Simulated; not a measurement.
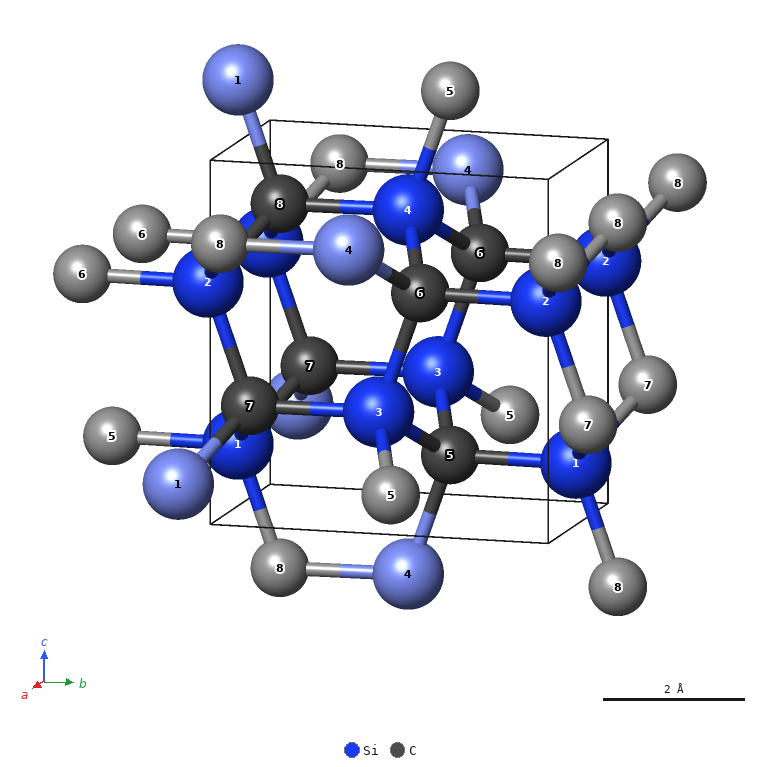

The structure (ball-and-stick view of the cell of the calculation, seen slightly off an axis; neighbours outside the cell are drawn fainter; atoms are numbered from 1 in the order of the input). An atom can appear more than once, as a periodic image. Near neighbours in the periodic cell (some may lie outside the picture): Si has 4 C at 1.87 to 1.89 Å; C has 4 Si at 1.87 to 1.89 Å.

# Single-point calculation of SiC

SiC (P2₁, 8 atoms in the cell), computed with DFT LDA, scalar-relativistic, plane waves, PAW, PAW set soft_1, no spin polarisation.

The structure derives from an entry of the Crystallography Open Database. Figures and captions count atoms from 1; the log counts them from 0 in places.

### The input
```yaml
crystal:
  lattice:
    - [-3.0561890844, 0.0, 0.0]
    - [0.0, 0.0, -5.0161734138]
    - [0.0, -5.2934747717, 0.0]
  atoms:
    - { symbol: Si, position: [0.5112524142, 0.9953958738, 0.1666666667] }
    - { symbol: Si, position: [0.0133736981, 0.9953958738, 0.6666666667] }
    - { symbol: Si, position: [-0.0133736981, 0.4953958738, 0.3333333333] }
    - { symbol: Si, position: [0.4887475858, 0.4953958738, 0.8333333333] }
    - { symbol: C, position: [0.4877679749, 0.6196041262, 0.1666666667] }
    - { symbol: C, position: [-0.0103168899, 0.6196041262, 0.6666666667] }
    - { symbol: C, position: [0.0103168899, 0.1196041262, 0.3333333333] }
    - { symbol: C, position: [0.5122320251, 0.1196041262, 0.8333333333] }
basis:
  ecutwfc: 520.0
kpoints:
  mp_grid: { grid: [10, 6, 6] }
hamiltonian:
  xc: lda
  pseudopotentials: { kind: paw, paw: { folder: soft_1 } }
scf:
  occupations: { method: gaussian, width: 0.05 }
output:
  forces: true
  stress: true
  eigenvalues: true
  write_density: true
  write_potential: true
  elf: true
  volumetric_format: npy
```

Launch command:
```bash
dft run input.yaml --threads 2 --pin off --max-ram 4096MiB --backend cpu --events-out ev --progress --plain --runs-dir out
```

### The program's output
```
Warning: [file] the record states the generating functional pbe (its physics header spells it `PBE`), which answers neither for hamiltonian.xc's functional nor for the lda family's — results may be inconsistent (PPs are generated against a specific XC)
Warning: [file] the record states the generating functional pbe (its physics header spells it `PBE`), which answers neither for hamiltonian.xc's functional nor for the lda family's — results may be inconsistent (PPs are generated against a specific XC)
Engine: dft, aarch64-unknown-linux-gnu
Pseudopotentials: kind: paw
Pseudopotential: Si, paw, valence charge 4, recommended cutoff 420 eV (normal), [file]
Pseudopotential: C, paw, valence charge 4, recommended cutoff 420 eV (normal), [file]
Functional definition: SPW92
  exchange = slater_x
  correlation = pw_c
Crystal: 8 atoms, lattice volume = 81.151 Å³
Basis set: ecut = 520 eV, 2187 PW (Γ)
Bands: 24, of which v1, the nominal top of the filled ones, is band 16 counted from 1 (15 counted from 0)
Symmetry: 2 space group operations
Space group: P21 (ITA 4), of the structure as read, at distance tolerance 4.3e-5 Å
k-points: 128 of 360 (time reversal used)
Non-local potential: Si, projectors of the file, l = 0: 2, l = 1: 2, l = 2: 1
Non-local potential: C, projectors of the file, l = 0: 2, l = 1: 2, l = 2: 1
PAW form: soft (Blöchl's): semilocal exchange-correlation on the pseudo side does not see the compensation charge
PAW frozen core: Si, regenerated for the run's functional, and the local potential with it (the file was generated under x = pbe(κ = 0.804, μ = 0.2195149727645171), c = pbe(β = 0.06672455060314922))
PAW frozen core: C, regenerated for the run's functional, and the local potential with it (the file was generated under x = pbe(κ = 0.804, μ = 0.2195149727645171), c = pbe(β = 0.06672455060314922))
PAW one-centre angular grid: Si, 110 points (default); XC on 64 Gauss nodes
PAW one-centre angular grid: C, 110 points (default); XC on 64 Gauss nodes
Initial density: superposition of atomic densities (chi_scale 0.1, normalization cell, long waves kept (reshape's long-wave potential 0.00 eV rms))
Initial wavefunctions: pseudopotential atomic-orbital guess
Functional: x = slater, c = lda
SCF iter   1: F=—  HF=-3415.196901 eV  |F-HF|=—  |Δ(HF+E_count)|=         —  Δρ=1.42e-1  dr2=1.96e1  ethr=3.10e-3  ⟨swp⟩=6.4  Hψ=17609  notcnv=0  defer=7
preconditioner: auto → none  [insulator: Δε(μ)=4.372 eV  Ē_g=12.875 eV  σ=0.050 eV  W_gap=1.00  n_scr=10 (ndim 8)  ℏωp=23.3 eV  f_vac=0.000  D(μ)=0.00/eV (n_scr^D=0)  ε∞_Penn≈4.3]
SCF iter   2: F=—  HF=-3409.205241 eV  |F-HF|=—  |Δ(HF+E_count)|=    5.99e0  Δρ=5.01e-2  dr2=1.31e0  ethr=3.10e-3  ⟨swp⟩=4.1  Hψ=8949  notcnv=0  defer=411
SCF iter   3: F=—  HF=-3408.819969 eV  |F-HF|=—  |Δ(HF+E_count)|=   3.85e-1  Δρ=1.87e-2  dr2=1.48e-1  ethr=3.10e-3  ⟨swp⟩=2.3  Hψ=5890  notcnv=0  defer=413
SCF iter   4: F=—  HF=-3408.786563 eV  |F-HF|=—  |Δ(HF+E_count)|=   3.34e-2  Δρ=1.50e-3  dr2=9.70e-4  ethr=4.63e-4  ⟨swp⟩=2.4  Hψ=4043  notcnv=0  defer=413
SCF iter   5: F=—  HF=-3408.786798 eV  |F-HF|=—  |Δ(HF+E_count)|=   2.35e-4  Δρ=1.73e-4  dr2=8.67e-6  ethr=3.03e-6  ⟨swp⟩=2.3  Hψ=4672  notcnv=0  defer=413
SCF iter   6: F=—  HF=-3408.786802 eV  |F-HF|=—  |Δ(HF+E_count)|=   3.65e-6  Δρ=6.05e-5  dr2=5.40e-6  ethr=2.71e-8  ⟨swp⟩=2.6  Hψ=5600  notcnv=0  defer=413
SCF iter   7: F=—  HF=-3408.786801 eV  |F-HF|=—  |Δ(HF+E_count)|=   9.81e-7  Δρ=3.02e-5  dr2=1.58e-6  ethr=1.69e-8  ⟨swp⟩=2.5  Hψ=5256  notcnv=0  defer=413
SCF iter   8: F=-3408.786800 eV  HF=-3408.786800 eV  |F-HF|=6.85e-8  |Δ(HF+E_count)|=   3.85e-7  Δρ=7.50e-6  dr2=8.09e-8  ethr=3.13e-10  ⟨swp⟩=16.7  Hψ=27006  notcnv=0
SCF 1 converged in 8 iterations: F = -3408.786800 eV  dr2 = 8.09e-8
  greatest PAW one-centre occupation: 0.642 electrons in one spin orbital (limit 2), on the C atom at site 7 (counted from 0), in its partial waves of l = 0
```

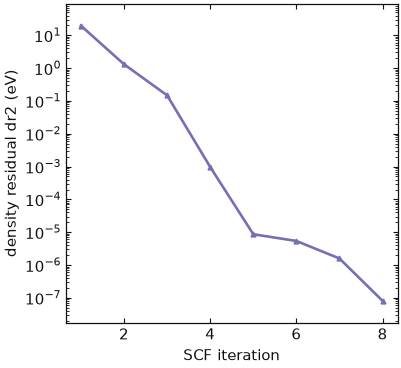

Convergence of the self-consistent field: density residual dr2 against the SCF iteration. The residual falls at every step.

```
SCF converged after 8 iterations
Free energy (F): -3408.786800 eV
Harris-Foulkes:  -3408.786800 eV  (|F-HF|=6.85e-8)
Internal energy: -3408.786800 eV  (E = F + TS)
E sigma→0 (E₀):  -3408.786800 eV
Fermi energy:    10.759840 eV
--- Per-component energies (eV) ---
  E_band       = 114.647592
  E_kinetic    = 537.324647
  E_local      = -386.695454  (includes V_loc(G=0)·N_el)
  E_nonlocal   = 189.627292
  E_hartree    = 127.063070
  E_xc         = -420.940685
  E_vxc        = -436.633048  (∫ρ·V_xc dr)
  E_paw        = -2310.622616  (= ΣΔE_a)
  E_vpaw       = -43.100424  (= ΣTr[D̂ρ^β])
  E_aug_tail   = 0.000042  (compensation charges beyond the density's cutoff)
  E_ewald      = -1145.131749
  E_core_change = 0.588653  (= ΣΔE_core)
  E_smearing   = -0.000000  (= −TS)
  E_closure    = -0.000000  (closes the sum)
  Σ components = -3408.786800   (vs F -3408.786800, Δ=0.00e0)
--- Forces (eV/Å), atoms counted from 1 ---
  atom   1  Si     0.23599069     0.00470797     0.00728802
  atom   2  Si     0.28076696     0.00545604     0.00717815
  atom   3  Si    -0.28076696    -0.00545604     0.00717815
  atom   4  Si    -0.23599069    -0.00470797     0.00728802
  atom   5  C     -0.11048311     0.00103467    -0.00727309
  atom   6  C     -0.09325166     0.00087397    -0.00717590
  atom   7  C      0.09325166    -0.00087397    -0.00717590
  atom   8  C      0.11048311    -0.00103467    -0.00727309
  max |Σ_I F_I| component: 3.44e-5 eV/Å
--- Stress (GPa, compression-positive) ---
       -0.089233      -0.247661       0.000000
       -0.247661       0.066804       0.000000
        0.000000       0.000000      -0.061438
  P = ⅓ Tr σ = -0.0280 GPa (-0.280 kbar)
--- Band table (eV; the first three rows and the last of 128) ---
  k-point 0: bands = ["-5.9983", "-2.5718", "-2.3104", "-1.0922", "0.8130", "1.8444", "3.3142", "4.1286", "6.2549", "6.3063", "8.3129", "8.3248", "8.4241", "9.5372", "9.5625", "9.7135", "12.3774", "13.8107", "14.5629", "16.0265", "16.1833", "16.4665", "16.5626", "16.7438"]
  k-point 1: bands = ["-5.8755", "-3.1815", "-2.2049", "-0.7603", "0.9270", "1.7680", "3.6223", "4.0503", "6.3758", "6.8228", "7.6309", "8.1030", "8.5005", "9.1741", "9.4572", "9.5867", "12.5320", "13.9691", "14.9430", "15.8880", "16.4214", "16.6090", "16.6600", "16.8342"]
  k-point 2: bands = ["-5.5102", "-4.1096", "-1.8970", "-0.9004", "1.2606", "2.1423", "3.3005", "5.2829", "6.1247", "6.6568", "7.6153", "7.7772", "8.0858", "8.7178", "9.1627", "9.3612", "12.9792", "14.4887", "14.5201", "16.4742", "16.7851", "16.9056", "17.0158", "17.0741"]
  k-point 127: bands = ["-1.6756", "-1.6756", "-1.6632", "-1.6632", "1.2637", "1.2637", "1.2771", "1.2771", "7.1399", "7.1399", "7.1563", "7.1563", "7.2884", "7.2884", "7.3406", "7.3406", "12.8951", "12.8951", "12.8998", "12.8998", "14.8452", "14.8452", "14.9093", "14.9093"]
```

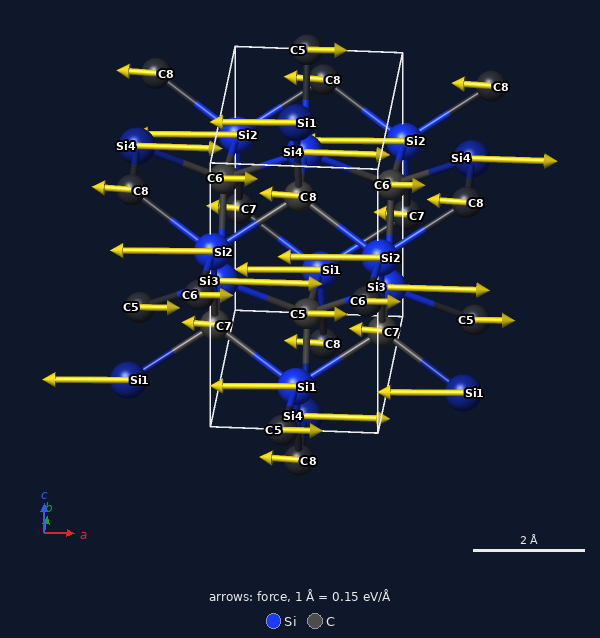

Forces on the atoms as yellow arrows (ball-and-stick view of the cell of the calculation, seen at an oblique angle; neighbours outside the cell are drawn fainter; atoms are numbered from 1 in the order of the input). The largest act on Si2, Si3 (0.28 eV/Å); Si1, Si4 (0.24 eV/Å); C5, C8 (0.11 eV/Å); C6, C7 (0.09 eV/Å). The geometry is not a stationary point of this energy.

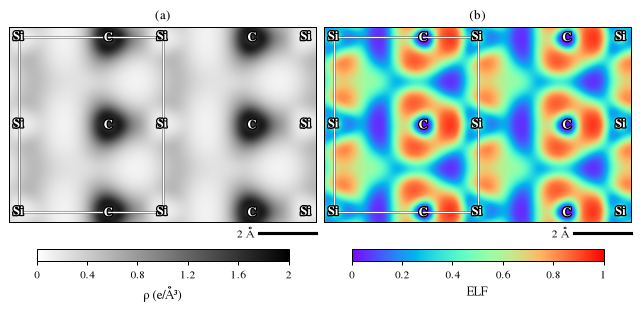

(a) valence electron density; (b) electron localisation function on the (101̄) plane of the calculation cell. Si–C (1.89 Å): ρ is about 0.88 e/Å³ halfway; the ELF peaks at about 0.95 between the atoms, as expected for localised, shared-pair bonding. Away from the nuclei the density in this plane falls to 0.1 e/Å³ at its lowest. Core electrons are frozen (PAW), so the fields are smoothed inside the atomic spheres.

### Key numbers

```tsv
quantity	value
outcome	converged
space group (tolerance 0.01 Å)	P2₁ (4)
electrons treated	32
free energy	−3408.7868 eV
Fermi energy	10.760 eV
gap on the k-point mesh	2.09 eV
pressure	−0.03 GPa
largest force (length of the vector)	0.281 eV/Å
hardware	2 threads of Arm Neoverse V1, 24 GiB of memory available, shared host
wall time	26 s (CPU time 52 s)
peak memory	0.51 GiB
```

Warnings of the run: the PAW datasets were made with another functional.
